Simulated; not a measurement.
Single-point calculation, with input and output: Al6N6O (charge −2)

Al6N6O (defect cell, 13 atoms in the cell, total charge −2), computed with DFT PBE, scalar-relativistic, plane waves, PAW, PAW set soft_1, no spin polarisation.

The structure derives from an entry of the Crystallography Open Database. Figures and captions count atoms from 1; the log counts them from 0 in places.

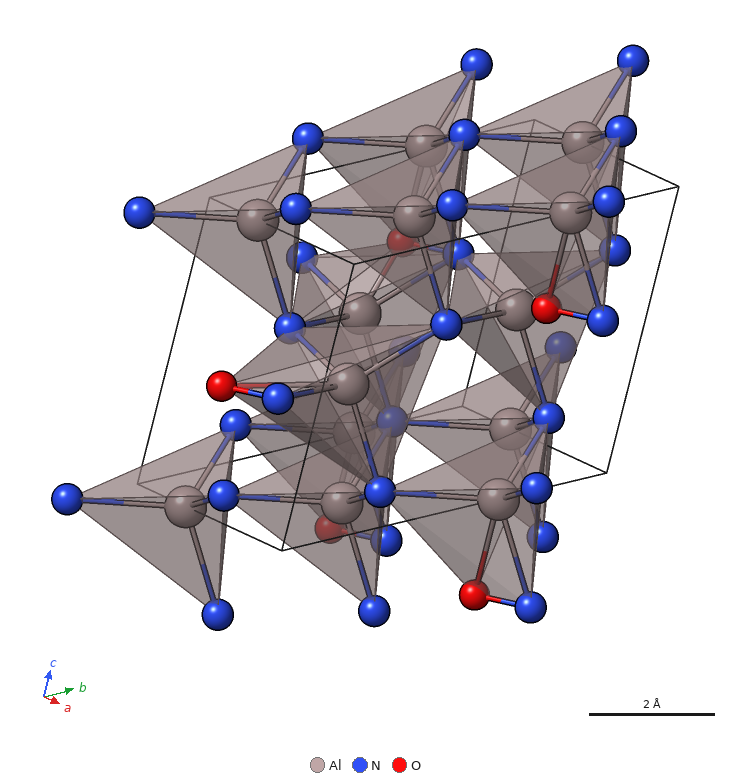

**Figure 1.** The input geometry (polyhedral view of the cell of the calculation, seen slightly off an axis; polyhedra are completed across the faces of the cell).

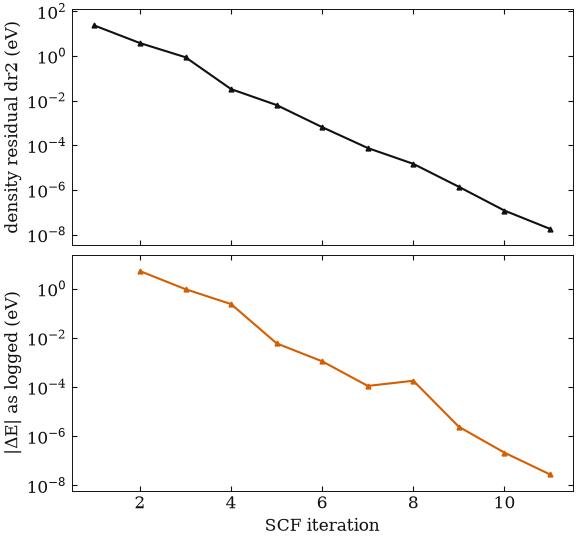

**Figure 2.** Convergence of the self-consistent field: density residual dr2 and size of the energy change against the SCF iteration. The residual falls at every step.

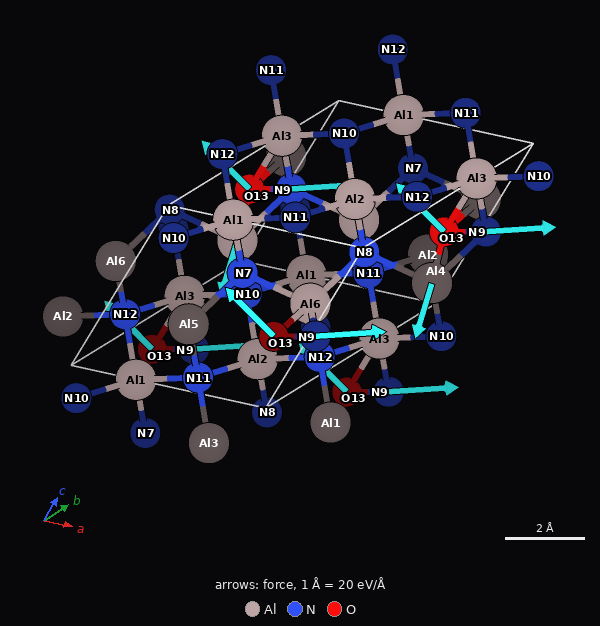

**Figure 3.** Forces on the atoms as teal arrows (ball-and-stick view of the cell of the calculation, seen at an oblique angle; neighbours outside the cell are drawn fainter; atoms are numbered from 1 in the order of the input); the smallest are left out. The largest act on N9 (37.23 eV/Å); O13 (35.93 eV/Å); Al4 (30.28 eV/Å). The geometry is not a stationary point of this energy.

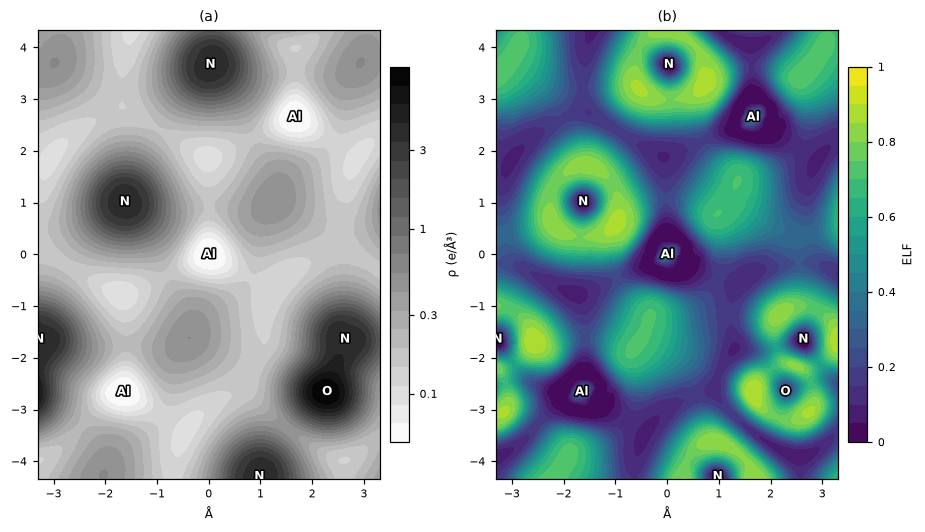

**Figure 4.** (a) valence charge density (pseudo); (b) electron localisation function on the (11̄0) plane of the calculation cell. Atoms in the plane: Al, N and O. N–O (1.07 Å): ρ at the midpoint is about 4.9 e/Å³; the ELF peaks at about 0.85 between the atoms (inside overlapping PAW spheres, so only a guide); a double or triple bond. Al–N (1.91 Å): ρ at the midpoint is about 0.66 e/Å³; the ELF is about 0.85 at the midpoint. Away from the nuclei the density in this plane falls to 0.09 e/Å³ at its lowest. Core electrons are frozen (PAW), so the fields are smoothed inside the atomic spheres.

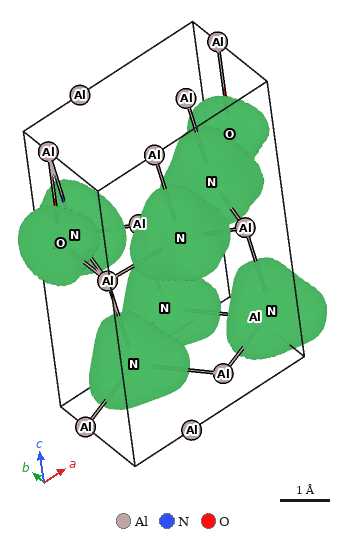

**Figure 5.** Isosurface of the ELF at 0.7 (green), seen slightly off an axis. Core shells and regions of very low density are left out. Sticks mark near contacts. The outline is the calculation cell. Values along the shortest contacts: N–O (1.07 Å): the ELF peaks at about 0.85 between the atoms (inside overlapping PAW spheres, so only a guide) (a multiple bond by its length, whose ELF region spreads away from the axis). Al–O (1.34 Å): the ELF is about 0.85 at the midpoint.

The input and output of the run follow.

Input file
```yaml
crystal:
  lattice:
    - [0.0, 5.4209177894, 0.0]
    - [4.6946525174, 2.7104588947, 0.0]
    - [1.5648841725, 2.7104588947, -5.0173032437]
  atoms:
    - { symbol: Al, position: [0.3339095018, 0.0005761684, 0.9982714947] }
    - { symbol: Al, position: [0.6672428351, 0.3339095018, 0.9982714947] }
    - { symbol: Al, position: [0.0005761684, 0.6672428351, 0.9982714947] }
    - { symbol: Al, position: [0.1672428351, 0.5005761684, 0.4982714947] }
    - { symbol: Al, position: [0.5005761684, 0.8339095018, 0.4982714947] }
    - { symbol: Al, position: [0.8339095018, 0.1672428351, 0.4982714947] }
    - { symbol: "N", position: [0.4610904982, 0.1277571649, 0.6167285053] }
    - { symbol: "N", position: [0.7944238316, 0.4610904982, 0.6167285053] }
    - { symbol: "N", position: [0.1277571649, 0.7944238316, 0.6167285053] }
    - { symbol: "N", position: [0.2944238316, 0.6277571649, 0.1167285053] }
    - { symbol: "N", position: [0.6277571649, 0.9610904982, 0.1167285053] }
    - { symbol: "N", position: [0.9610904982, 0.2944238316, 0.1167285053] }
    - { symbol: O, position: [0.0005761684, 0.6671954537, 0.6649381614] }
total_charge: -2
basis:
  ecutwfc: 420
kpoints:
  mp_grid: { grid: [6, 6, 4] }
hamiltonian:
  xc: pbe
  pseudopotentials: { kind: paw, paw: { folder: soft_1 } }
scf:
  occupations: { method: gaussian, width: 0.05 }
output:
  forces: true
  stress: true
  eigenvalues: true
  write_density: true
  write_potential: true
  elf: true
  volumetric_format: npy
```

Command:
```bash
dft run input.yaml --threads 4 --pin off --max-ram 8192MiB --backend cpu --events-out ev --progress --plain --runs-dir out
```

Output
```
Engine: dft, aarch64-unknown-linux-gnu
Pseudopotentials: kind: paw
Pseudopotential: Al, paw, valence charge 3, recommended cutoff 420 eV (normal), [file]
Pseudopotential: N, paw, valence charge 5, recommended cutoff 420 eV (normal), [file]
Pseudopotential: O, paw, valence charge 6, recommended cutoff 420 eV (normal), [file]
Functional definition: PBE
  parameter kappa = 0.804
  parameter beta = 0.06672455060314922
  exchange = pbe_x(kappa = kappa, mu = beta*pi^2/3)
  correlation = pbe_c(beta = beta)
Crystal: 13 atoms, lattice volume = 127.687 Å³
Basis set: ecut = 420 eV, 2483 PW (Γ), exchange–correlation on 80×80×80 points (8 copies of the dense FFT grid, shifted against one another)
Bands: 41, of which v1, the nominal top of the filled ones, is band 28 counted from 1 (27 counted from 0)
Symmetry: 1 space group operations
Space group: P1 (ITA 1), of the structure as read, at distance tolerance 5.0e-5 Å
k-points: 76 of 144 (time reversal used)
Non-local potential: Al, projectors of the file, l = 0: 2, l = 1: 2, l = 2: 1
Non-local potential: N, projectors of the file, l = 0: 2, l = 1: 2, l = 2: 1
Non-local potential: O, projectors of the file, l = 0: 2, l = 1: 2, l = 2: 1
PAW form: soft (Blöchl's): semilocal exchange-correlation on the pseudo side does not see the compensation charge
PAW one-centre angular grid: Al, 110 points (default); XC on 64 Gauss nodes
PAW one-centre angular grid: N, 110 points (default); XC on 64 Gauss nodes
PAW one-centre angular grid: O, 110 points (default); XC on 64 Gauss nodes
Initial density: superposition of atomic densities (chi_scale 0.1, normalization cell, long waves kept (reshape's long-wave potential 0.10 eV rms))
Initial wavefunctions: pseudopotential atomic-orbital guess
Functional: x = pbe(κ = 0.804, μ = 0.2195149727645171), c = pbe(β = 0.06672455060314922)
SCF iter   1: F=—  HF=-6079.032847 eV  |F-HF|=—  |Δ(HF+E_count)|=         —  Δρ=1.13e-1  dr2=2.31e1  ethr=3.10e-3  ⟨swp⟩=6.9  Hψ=15362  notcnv=0  defer=43
preconditioner: auto → Kerker (q_TF=auto, 2.378 Å⁻¹)  [metal: Δε(μ)=0.011 eV  Ē_g=13.743 eV  σ=0.050 eV  W_gap=0.12  n_scr=26 (ndim 8)  ℏωp=24.1 eV  f_vac=0.000  D(μ)=5.95/eV (n_scr^D=58)]
SCF iter   2: F=—  HF=-6073.814254 eV  |F-HF|=—  |Δ(HF+E_count)|=    5.22e0  Δρ=5.12e-2  dr2=3.77e0  ethr=3.10e-3  ⟨swp⟩=3.0  Hψ=6703  notcnv=0  defer=504
SCF iter   3: F=—  HF=-6072.858128 eV  |F-HF|=—  |Δ(HF+E_count)|=   9.56e-1  Δρ=2.18e-2  dr2=8.73e-1  ethr=3.10e-3  ⟨swp⟩=2.0  Hψ=5789  notcnv=0  defer=523
SCF iter   4: F=—  HF=-6072.620925 eV  |F-HF|=—  |Δ(HF+E_count)|=   2.37e-1  Δρ=4.64e-3  dr2=3.27e-2  ethr=1.56e-3  ⟨swp⟩=3.4  Hψ=4777  notcnv=0  defer=523
SCF iter   5: F=—  HF=-6072.614961 eV  |F-HF|=—  |Δ(HF+E_count)|=   5.96e-3  Δρ=1.78e-3  dr2=6.32e-3  ethr=5.84e-5  ⟨swp⟩=2.1  Hψ=6187  notcnv=0  defer=531
SCF iter   6: F=—  HF=-6072.613851 eV  |F-HF|=—  |Δ(HF+E_count)|=   1.11e-3  Δρ=5.92e-4  dr2=6.46e-4  ethr=1.13e-5  ⟨swp⟩=2.0  Hψ=4202  notcnv=0  defer=531
SCF iter   7: F=—  HF=-6072.613740 eV  |F-HF|=—  |Δ(HF+E_count)|=   1.11e-4  Δρ=2.39e-4  dr2=7.53e-5  ethr=1.15e-6  ⟨swp⟩=2.0  Hψ=4115  notcnv=0  defer=531
SCF iter   8: F=—  HF=-6072.613560 eV  |F-HF|=—  |Δ(HF+E_count)|=   1.80e-4  Δρ=9.47e-5  dr2=1.47e-5  ethr=1.34e-7  ⟨swp⟩=2.0  Hψ=4623  notcnv=0  defer=531
SCF iter   9: F=—  HF=-6072.613557 eV  |F-HF|=—  |Δ(HF+E_count)|=   2.40e-6  Δρ=2.28e-5  dr2=1.38e-6  ethr=2.63e-8  ⟨swp⟩=2.3  Hψ=3920  notcnv=0  defer=531
SCF iter  10: F=—  HF=-6072.613557 eV  |F-HF|=—  |Δ(HF+E_count)|=   2.14e-7  Δρ=9.44e-6  dr2=1.19e-7  ethr=2.46e-9  ⟨swp⟩=2.4  Hψ=4327  notcnv=0  defer=531
SCF iter  11: F=-6072.613557 eV  HF=-6072.613557 eV  |F-HF|=1.27e-8  |Δ(HF+E_count)|=   2.77e-8  Δρ=3.71e-6  dr2=1.81e-8  ethr=1.79e-10  ⟨swp⟩=17.6  Hψ=25277  notcnv=0
SCF 1 converged in 11 iterations: F = -6072.613557 eV  dr2 = 1.81e-8
  greatest PAW one-centre occupation: 0.914 electrons in one spin orbital (limit 2), on the O atom at site 12 (counted from 0), in its partial waves of l = 0
SCF converged after 11 iterations
Free energy (F): -6072.613557 eV
Harris-Foulkes:  -6072.613557 eV  (|F-HF|=1.27e-8)
Internal energy: -6072.607405 eV  (E = F + TS)
E sigma→0 (E₀):  -6072.610481 eV
Entropy (-TS):   -0.006152 eV (-0.473 meV/atom)
Fermi energy:    12.871736 eV
--- Per-component energies (eV) ---
  E_band       = 90.946364
  E_kinetic    = 1177.856281
  E_local      = -1931.927822  (includes V_loc(G=0)·N_el)
  E_nonlocal   = 338.572941
  E_hartree    = 736.078865
  E_xc         = -689.990787
  E_vxc        = -764.710621  (∫ρ·V_xc dr)
  E_paw        = -3761.167299  (= ΣΔE_a)
  E_vpaw       = -201.008294  (= ΣTr[D̂ρ^β])
  E_aug_tail   = 0.006080  (compensation charges beyond the density's cutoff)
  E_ewald      = -1942.035665
  E_smearing   = -0.006152  (= −TS)
  E_closure    = 0.000000  (closes the sum)
  E_deformation_potential = -35.253824  (in the stress; not in F)
  Σ components = -6072.613557   (vs F -6072.613557, Δ=0.00e0)
--- Forces (eV/Å), atoms counted from 1 ---
  atom   1  Al     0.47936347     0.07422713     0.04326777
  atom   2  Al    -0.23505250    -0.57255331     0.60849280
  atom   3  Al     0.00118372     0.95407831    -1.58135763
  atom   4  Al   -23.95683781    -1.75119127    18.43495378
  atom   5  Al    -0.64186836    -0.24377656     0.14217467
  atom   6  Al     2.28796877     0.31837505     0.80878520
  atom   7  N     -0.45244099    -0.07416963    -0.53634127
  atom   8  N     -2.03004268    -2.71954961     0.42173318
  atom   9  N     20.13896530    30.41724702     7.45304892
  atom  10  N      0.23620749     0.16452817    -0.44040546
  atom  11  N     -0.21394048     0.01872727    -0.20824668
  atom  12  N     -0.10949433    -0.36438112    -0.98959019
  atom  13  O      4.49588284   -26.22165051   -24.15644903
  max |Σ_I F_I| component: 1.06e-4 eV/Å
--- Stress (GPa, compression-positive) ---
       42.513848      27.441555     -17.736518
       27.441570      33.636643       5.251653
      -17.736497       5.251657      27.654913
  P = ⅓ Tr σ = 34.6018 GPa (346.018 kbar)
--- Band table (eV; the first three rows and the last of 76) ---
  k-point 0: bands = ["-20.5444", "-7.3739", "-5.8670", "-5.3348", "-5.2001", "-5.1403", "-4.2080", "-2.6569", "-2.1029", "-0.1088", "2.1394", "2.8060", "2.9645", "3.1623", "3.6637", "3.7603", "4.2774", "5.2454", "5.8735", "6.3831", "6.4491", "6.6985", "6.9415", "7.1610", "7.2518", "8.6017", "8.8613", "11.5651", "13.0565", "13.6465", "14.1980", "14.9026", "15.0812", "15.2089", "15.3743", "15.4173", "17.0917", "17.3493", "17.9930", "18.4490", "18.5332"]
  k-point 1: bands = ["-20.5439", "-7.2083", "-6.0884", "-5.4934", "-5.2003", "-5.1338", "-4.2223", "-2.4497", "-2.0685", "-0.1913", "2.5453", "2.8312", "3.2524", "3.4245", "3.6210", "3.8439", "4.3378", "5.0847", "5.6883", "5.8410", "6.3469", "6.5380", "6.7742", "6.9189", "7.1411", "8.3197", "8.9840", "12.2853", "12.6639", "13.8441", "14.2939", "14.6049", "14.8796", "15.2567", "15.8482", "16.5177", "16.9889", "17.3739", "17.9879", "18.2618", "18.4325"]
  k-point 2: bands = ["-20.5434", "-6.8899", "-6.4906", "-5.6005", "-5.2270", "-5.1192", "-4.2037", "-2.3048", "-1.9986", "-0.2852", "2.9077", "3.1441", "3.3624", "3.4126", "3.8639", "4.2350", "4.4984", "4.8376", "5.2773", "5.5586", "5.7278", "6.1301", "6.7904", "6.8986", "6.9302", "8.1759", "9.0600", "12.5285", "13.2631", "13.5057", "14.1568", "14.5813", "15.1995", "16.0039", "16.1062", "16.2514", "17.0579", "17.2849", "17.7778", "17.9411", "18.3721"]
  k-point 75: bands = ["-20.5422", "-6.9779", "-6.2384", "-5.6001", "-5.3801", "-5.2625", "-3.7342", "-2.5512", "-2.1628", "-0.6769", "2.0155", "2.7550", "3.3916", "4.0479", "4.1745", "4.3366", "4.8492", "5.5954", "5.8234", "5.9622", "6.0227", "6.4405", "6.5977", "6.6619", "7.0499", "8.2663", "8.3540", "12.4371", "12.8929", "13.2917", "13.9091", "14.3067", "15.1048", "15.4208", "15.9374", "16.1882", "16.3268", "17.1883", "17.4623", "18.1454", "18.4090"]
```

Key numbers

| quantity | value |
| --- | --- |
| outcome | converged |
| electrons treated | 56 |
| free energy | −6072.6136 eV |
| Fermi energy | 12.872 eV |
| gap on the k-point mesh | none (metallic) |
| pressure | 34.60 GPa |
| largest force (length of the vector) | 37.234 eV/Å |
| hardware | 4 threads of Arm Neoverse N1, 98 GiB of memory available, shared host |
| wall time | 27 s (CPU time 1.8 min) |
| peak memory | 0.6 GiB |
